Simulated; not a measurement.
**InSe: single-point calculation**

The run: single-point calculation of InSe (R3m, 12 atoms in the cell). Method and program: DFT r2SCAN, scalar-relativistic, plane waves, PAW, no spin polarisation.

The structure derives from an entry of the Crystallography Open Database. It belongs to a series of runs on one base structure; here: the same crystal in its conventional cell. Figures and captions count atoms from 1; the log counts them from 0 in places.

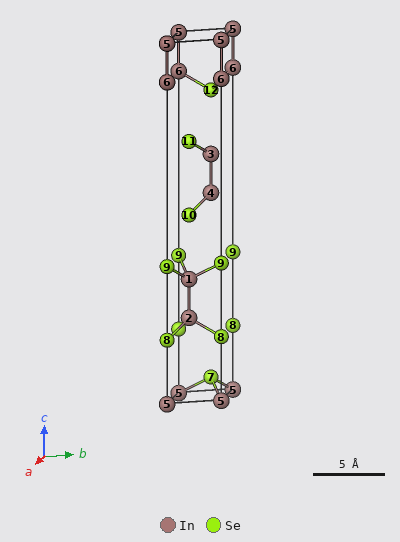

**Figure 1.** The structure (ball-and-stick view of the cell of the calculation, seen slightly off an axis; atoms are numbered from 1 in the order of the input). An atom can appear more than once, as a periodic image.

### Results in brief

```tsv
quantity	value
outcome	converged
space group (tolerance 0.01 Å)	R3m (160)
electrons treated	174
free energy	−66547.8516 eV
Fermi energy	6.795 eV
gap on the k-point mesh	1.56 eV
pressure	0.01 GPa
largest force (length of the vector)	0.001 eV/Å
hardware	1 thread of Intel Xeon @ 2.50GHz (Skylake/Cascade Lake), 189 GiB of memory available, shared host
wall time	3.4 min
peak memory	1.5 GiB
```

### Input file
```yaml
crystal:
  lattice:
    - [4.0435393391, 0.0, 0.0]
    - [-2.0217696695, 3.5018077888, 0.0]
    - [0.0, 0.0, 26.0583706662]
  atoms:
    - { symbol: In, position: [0.6666666667, 0.3333333333, 0.3309293906] }
    - { symbol: In, position: [0.6666666667, 0.3333333333, 0.2235563121] }
    - { symbol: In, position: [0.3333333333, 0.6666666667, 0.6642627239] }
    - { symbol: In, position: [0.3333333333, 0.6666666667, 0.5568896454] }
    - { symbol: In, position: [0.0, 0.0, 0.9975960573] }
    - { symbol: In, position: [0.0, 0.0, 0.8902229788] }
    - { symbol: Se, position: [0.3333333333, 0.6666666667, 0.0458958834] }
    - { symbol: Se, position: [0.0, 0.0, 0.1752517473] }
    - { symbol: Se, position: [0.0, 0.0, 0.3792292167] }
    - { symbol: Se, position: [0.6666666667, 0.3333333333, 0.5085850806] }
    - { symbol: Se, position: [0.6666666667, 0.3333333333, 0.71256255] }
    - { symbol: Se, position: [0.3333333333, 0.6666666667, 0.841918414] }
basis:
  ecutwfc: 500
kpoints:
  mp_grid: { grid: [12, 12, 1] }
hamiltonian:
  xc: r2scan
scf:
  occupations: { method: gaussian, width: 0.02 }
output:
  forces: true
  stress: true
  eigenvalues: true
```

Launch command:
```bash
dft run input.yaml --threads 1 --pin off --max-ram 2560MiB --backend cpu --events-out ev --progress --plain --runs-dir out
```

### Log
```
Engine: dft, x86_64-unknown-linux-gnu
Pseudopotentials: kind: paw
Pseudopotential: In, paw, valence charge 13, recommended cutoff 500 eV (meta_gga), In.paw
Pseudopotential: Se, paw, valence charge 16, recommended cutoff 500 eV (meta_gga), Se.paw
Functional definition: r2SCAN
  parameter k0 = 0.174
  parameter k1 = 0.065
  parameter a1 = 4.9479
  exchange = r2scan_x(k0 = k0, k1 = k1, a1 = a1)
  correlation = r2scan_c
Crystal: 12 atoms, lattice volume = 368.979 Å³
Basis set: ecut = 500 eV, 9449 PW (Γ), exchange–correlation on 120×120×768 points (64 copies of the dense FFT grid, shifted against one another)
Bands: 105, of which v1, the nominal top of the filled ones, is band 87 counted from 1 (86 counted from 0)
Symmetry: 18 space group operations
Space group: R3m (ITA 160), of the structure as read, at distance tolerance 7.2e-5 Å
k-points: 19 of 144 (time reversal used)
Non-local potential: In, projectors of the file, l = 0: 2, l = 1: 2, l = 2: 2, l = 3: 2
Non-local potential: Se, projectors of the file, l = 0: 2, l = 1: 2, l = 2: 3, l = 3: 1
PAW form: soft (Blöchl's): semilocal exchange-correlation on the pseudo side does not see the compensation charge
PAW frozen core: In, regenerated for the run's functional (the file was generated under x = pbe(κ = 0.804, μ = 0.2195149727645171), c = pbe(β = 0.06672455060314922))
PAW frozen core: Se, regenerated for the run's functional (the file was generated under x = pbe(κ = 0.804, μ = 0.2195149727645171), c = pbe(β = 0.06672455060314922))
PAW one-centre angular grid: In, 590 points (default); XC on 289 of its mesh's 2783 points in the sphere
PAW one-centre angular grid: Se, 590 points (default); XC on 160 Gauss nodes
Initial density: superposition of atomic densities (neutral atoms: chi_scale 0, normalization atom), corrected by the library's trained network
Initial wavefunctions: pseudopotential atomic-orbital guess
Functional: x = r2scan, c = r2scan; τ floored in thin density (d = 2e-4 eV/Å³)
SCF iter   1: F=—  HF=-66547.815896 eV  |F-HF|=—  |Δ(HF+E_count)|=         —  Δρ=5.71e-3  dr2=1.05e-1  dr2_τ=4.51e-2  ethr=1.77e-3  ⟨swp⟩=6.1  Hψ=7842  notcnv=0  defer=6
preconditioner: auto → Resta (q_TF=auto, 2.407 Å⁻¹)  ε∞=3.0  [insulator: Δε(μ)=1.552 eV  Ē_g=14.694 eV  σ=0.020 eV  W_gap=1.00  n_scr=96 (ndim 8)  ℏωp=20.6 eV  f_vac=0.127  D(μ)=0.00/eV (n_scr^D=0)  ε∞_Penn≈3.0]
SCF iter   2: F=—  HF=-66547.850843 eV  |F-HF|=—  |Δ(HF+E_count)|=   3.49e-2  Δρ=2.47e-3  dr2=1.68e-2  dr2_τ=6.80e-4  ethr=6.02e-5  ⟨swp⟩=3.1  Hψ=3675  notcnv=0  defer=216
SCF iter   3: F=—  HF=-66547.851146 eV  |F-HF|=—  |Δ(HF+E_count)|=   3.02e-4  Δρ=6.59e-4  dr2=1.65e-3  dr2_τ=5.58e-5  ethr=9.64e-6  ⟨swp⟩=2.0  Hψ=2915  notcnv=0  defer=121
automatic band count: iteration 3 solves 100 bands in place of 105: the levels show a gap, and the empty bands left out lie too high to hold charge; the band table lists the bands solved (type scf.n_extra_bands for more)
SCF iter   4: F=—  HF=-66547.851334 eV  |F-HF|=—  |Δ(HF+E_count)|=   1.89e-4  Δρ=1.85e-4  dr2=1.61e-4  dr2_τ=5.52e-6  ethr=9.48e-7  ⟨swp⟩=2.5  Hψ=3404  notcnv=0  defer=121
SCF iter   5: F=—  HF=-66547.851361 eV  |F-HF|=—  |Δ(HF+E_count)|=   2.66e-5  Δρ=5.31e-5  dr2=1.63e-5  dr2_τ=3.68e-7  ethr=9.24e-8  ⟨swp⟩=3.0  Hψ=3432  notcnv=0  defer=121
SCF iter   6: F=—  HF=-66547.851599 eV  |F-HF|=—  |Δ(HF+E_count)|=   2.38e-4  Δρ=1.67e-5  dr2=2.26e-6  dr2_τ=3.27e-8  ethr=9.35e-9  ⟨swp⟩=2.2  Hψ=2664  notcnv=0  defer=121
SCF iter   7: F=—  HF=-66547.851600 eV  |F-HF|=—  |Δ(HF+E_count)|=   7.88e-7  Δρ=5.03e-6  dr2=1.20e-7  dr2_τ=9.96e-9  ethr=1.30e-9  ⟨swp⟩=3.0  Hψ=3220  notcnv=0  defer=121
SCF iter   8: F=-66547.851600 eV  HF=-66547.851600 eV  |F-HF|=5.09e-10  |Δ(HF+E_count)|=   1.04e-7  Δρ=1.71e-6  dr2=1.17e-8  dr2_τ=1.83e-9  ethr=5.75e-11  ⟨swp⟩=9.2  Hψ=6893  notcnv=0
SCF 1 converged in 8 iterations: F = -66547.851600 eV  dr2 = 1.17e-8
  greatest PAW one-centre occupation: 1.000 electrons in one spin orbital (limit 2), on the Se atom at site 11 (counted from 0), in its partial waves of l = 2
```

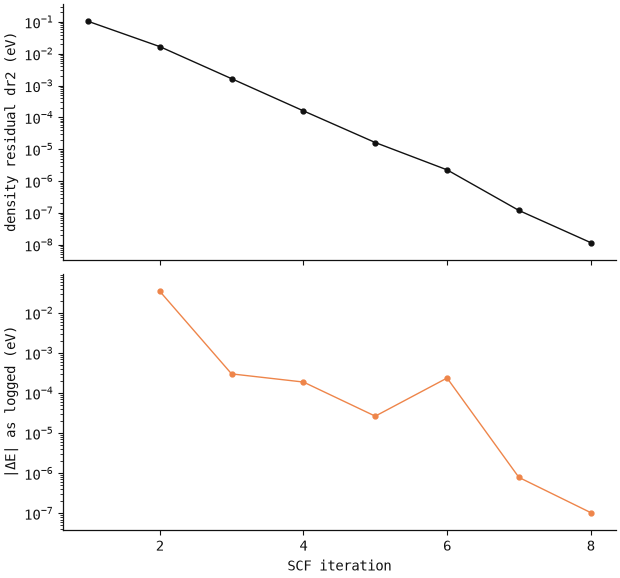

**Figure 2.** Convergence of the self-consistent field: density residual dr2 and size of the energy change against the SCF iteration. The residual falls at every step.

```
SCF converged after 8 iterations
Free energy (F): -66547.851600 eV
Harris-Foulkes:  -66547.851600 eV  (|F-HF|=5.09e-10)
Internal energy: -66547.851600 eV  (E = F + TS)
E sigma→0 (E₀):  -66547.851600 eV
Fermi energy:    6.794714 eV
--- Per-component energies (eV) ---
  E_band       = -2968.687063
  E_kinetic    = 2166.450677
  E_local      = -24509.132438  (includes V_loc(G=0)·N_el)
  E_nonlocal   = -1364.440171
  E_hartree    = 11286.437640
  E_xc         = -1792.444335
  E_vxc        = -1270.667194  (∫ρ·V_xc dr)
  E_paw        = -36659.291063  (= ΣΔE_a)
  E_vpaw       = -639.474524  (= ΣTr[D̂ρ^β])
  E_aug_tail   = -0.001202  (compensation charges beyond the density's cutoff)
  E_vtau       = 75.704886  (kinetic-family band-sum trace: ∫τ·v_τ [+ j·A + Jᵃ·Aᵃ] dr)
  E_ewald      = -15670.635362
  E_core_change = -4.795346  (= ΣΔE_core)
  E_smearing   = -0.000000  (= −TS)
  E_closure    = 0.000000  (closes the sum)
  Σ components = -66547.851600   (vs F -66547.851600, Δ=0.00e0)
--- Forces (eV/Å), atoms counted from 1 ---
  atom   1  In    -0.00000000     0.00000000     0.00098706
  atom   2  In    -0.00000000     0.00000000    -0.00087721
  atom   3  In    -0.00000000     0.00000000     0.00098706
  atom   4  In    -0.00000000     0.00000000    -0.00087721
  atom   5  In    -0.00000000     0.00000000     0.00098706
  atom   6  In    -0.00000000     0.00000000    -0.00087721
  atom   7  Se     0.00000000    -0.00000000     0.00027224
  atom   8  Se     0.00000000    -0.00000000    -0.00037825
  atom   9  Se     0.00000000    -0.00000000     0.00027224
  atom  10  Se     0.00000000    -0.00000000    -0.00037825
  atom  11  Se     0.00000000    -0.00000000     0.00027224
  atom  12  Se     0.00000000    -0.00000000    -0.00037825
  max |Σ_I F_I| component: 1.15e-5 eV/Å
--- Stress (GPa, compression-positive) ---
        0.013214       0.000000       0.000000
        0.000000       0.013214      -0.000000
        0.000000      -0.000000       0.010332
  P = ⅓ Tr σ = 0.0123 GPa (0.123 kbar)
--- Band table (eV; the first three rows and the last of 19) ---
  k-point 0: bands = ["-41.7894", "-41.7894", "-41.7894", "-41.7894", "-41.7894", "-41.7894", "-41.7878", "-41.7878", "-41.7878", "-41.7878", "-41.7878", "-41.7878", "-41.7570", "-41.7570", "-41.7570", "-41.7570", "-41.7570", "-41.7570", "-41.7560", "-41.7560", "-41.7560", "-41.7560", "-41.7560", "-41.7560", "-41.7443", "-41.7443", "-41.7443", "-41.7434", "-41.7434", "-41.7434", "-8.9057", "-8.9056", "-8.9056", "-8.7142", "-8.7142", "-8.7142", "-8.7142", "-8.7142", "-8.7142", "-8.6288", "-8.6288", "-8.6287", "-8.6287", "-8.6287", "-8.6287", "-8.6135", "-8.6135", "-8.6135", "-8.6135", "-8.6134", "-8.6134", "-8.4263", "-8.4263", "-8.4262", "-8.4262", "-8.4262", "-8.4262", "-8.4168", "-8.4168", "-8.4133", "-7.4490", "-7.3737", "-7.3737", "-7.2197", "-7.2197", "-7.1401", "0.1075", "0.2847", "0.2847", "2.4594", "2.4594", "3.0159", "5.0089", "5.0089", "5.0089", "5.0089", "5.0747", "5.0747", "5.0902", "5.0914", "5.0914", "5.1603", "5.1603", "5.1603", "5.1603", "5.9304", "5.9304", "7.5765", "7.5765", "8.2003", "8.8958", "8.9281", "8.9281", "10.9905", "10.9905", "10.9905", "10.9905", "11.0299", "11.0299", "12.3343"]
  k-point 1: bands = ["-41.7894", "-41.7894", "-41.7894", "-41.7894", "-41.7894", "-41.7894", "-41.7878", "-41.7878", "-41.7878", "-41.7878", "-41.7878", "-41.7878", "-41.7570", "-41.7570", "-41.7570", "-41.7570", "-41.7570", "-41.7570", "-41.7560", "-41.7560", "-41.7560", "-41.7560", "-41.7560", "-41.7560", "-41.7443", "-41.7443", "-41.7443", "-41.7434", "-41.7434", "-41.7434", "-8.9062", "-8.9060", "-8.9060", "-8.7398", "-8.7385", "-8.7384", "-8.7129", "-8.7128", "-8.7128", "-8.6612", "-8.6612", "-8.6593", "-8.6238", "-8.6237", "-8.6237", "-8.6152", "-8.6152", "-8.6152", "-8.6102", "-8.6102", "-8.6102", "-8.4520", "-8.4520", "-8.4502", "-8.4269", "-8.4269", "-8.4268", "-8.3789", "-8.3789", "-8.3782", "-7.3727", "-7.3001", "-7.3000", "-7.1508", "-7.1507", "-7.0734", "0.1532", "0.3173", "0.3181", "2.4599", "2.4633", "2.9240", "4.5362", "4.6246", "4.6447", "4.6936", "4.7111", "4.8416", "4.9071", "4.9307", "4.9739", "5.0268", "5.0725", "5.0978", "5.3044", "6.0044", "6.0127", "7.9105", "7.9273", "8.4381", "9.2649", "9.2840", "9.2842", "10.6204", "10.6358", "10.6565", "11.0549", "11.0778", "11.1081", "12.0115"]
  k-point 2: bands = ["-41.7894", "-41.7894", "-41.7894", "-41.7893", "-41.7893", "-41.7893", "-41.7878", "-41.7878", "-41.7878", "-41.7877", "-41.7877", "-41.7877", "-41.7571", "-41.7571", "-41.7571", "-41.7570", "-41.7570", "-41.7570", "-41.7560", "-41.7560", "-41.7560", "-41.7560", "-41.7560", "-41.7560", "-41.7442", "-41.7442", "-41.7442", "-41.7434", "-41.7434", "-41.7434", "-8.9128", "-8.9119", "-8.9119", "-8.7941", "-8.7912", "-8.7910", "-8.7343", "-8.7341", "-8.7297", "-8.7101", "-8.7100", "-8.7100", "-8.6202", "-8.6202", "-8.6202", "-8.6102", "-8.6102", "-8.6101", "-8.6004", "-8.6004", "-8.6004", "-8.4681", "-8.4680", "-8.4666", "-8.4286", "-8.4286", "-8.4285", "-8.3390", "-8.3390", "-8.3390", "-7.1675", "-7.1011", "-7.1003", "-6.9633", "-6.9624", "-6.8913", "0.2685", "0.3860", "0.3932", "2.3799", "2.4120", "2.5797", "3.7272", "3.7912", "3.8125", "4.0868", "4.0901", "4.4844", "4.6700", "4.7143", "4.7411", "4.8359", "4.8649", "4.9135", "5.4047", "5.9447", "5.9852", "8.4305", "8.5173", "8.7785", "9.4428", "9.5372", "9.5727", "10.4439", "10.4573", "10.4836", "11.2143", "11.2188", "11.2690", "11.3888"]
  k-point 18: bands = ["-41.7892", "-41.7892", "-41.7892", "-41.7892", "-41.7892", "-41.7892", "-41.7876", "-41.7876", "-41.7876", "-41.7876", "-41.7876", "-41.7876", "-41.7571", "-41.7571", "-41.7571", "-41.7571", "-41.7571", "-41.7571", "-41.7561", "-41.7561", "-41.7561", "-41.7560", "-41.7560", "-41.7560", "-41.7441", "-41.7441", "-41.7441", "-41.7432", "-41.7432", "-41.7432", "-9.0357", "-9.0357", "-9.0357", "-8.9409", "-8.9409", "-8.9409", "-8.8387", "-8.8387", "-8.8387", "-8.7301", "-8.7301", "-8.7301", "-8.6140", "-8.6140", "-8.6140", "-8.5752", "-8.5752", "-8.5752", "-8.5663", "-8.5663", "-8.5663", "-8.4618", "-8.4618", "-8.4618", "-8.4607", "-8.4607", "-8.4607", "-8.2559", "-8.2559", "-8.2559", "-6.0427", "-6.0427", "-6.0427", "-5.9735", "-5.9735", "-5.9735", "0.1089", "0.1089", "0.1089", "0.9328", "0.9328", "0.9328", "2.4206", "2.4206", "2.4206", "2.7329", "2.7329", "2.7329", "3.8250", "3.8250", "3.8250", "4.2564", "4.2564", "4.2564", "4.6254", "4.6254", "4.6254", "8.4911", "8.4911", "8.4911", "9.1688", "9.1688", "9.1688", "10.1155", "10.1155", "10.1155", "11.2135", "11.2135", "11.2135", "12.5501"]
```

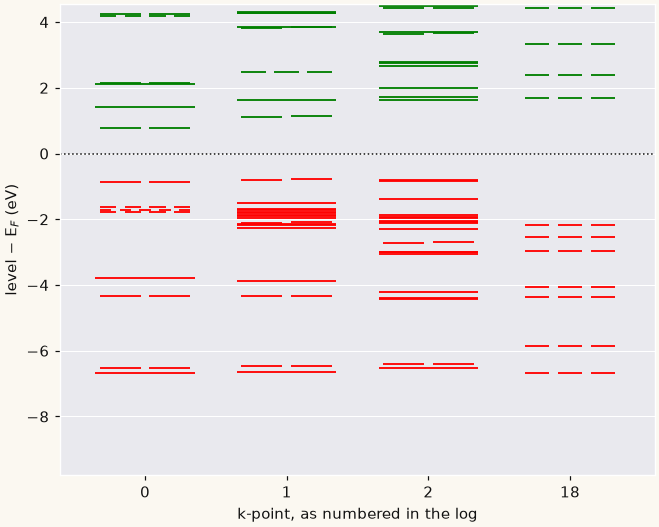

**Figure 3.** Kohn–Sham levels near the Fermi level (dotted) at the few k-points that the log prints; levels within 0.02 eV of each other stand side by side. Among these points the highest filled and lowest empty levels are 1.56 eV apart, which is the gap on the mesh.
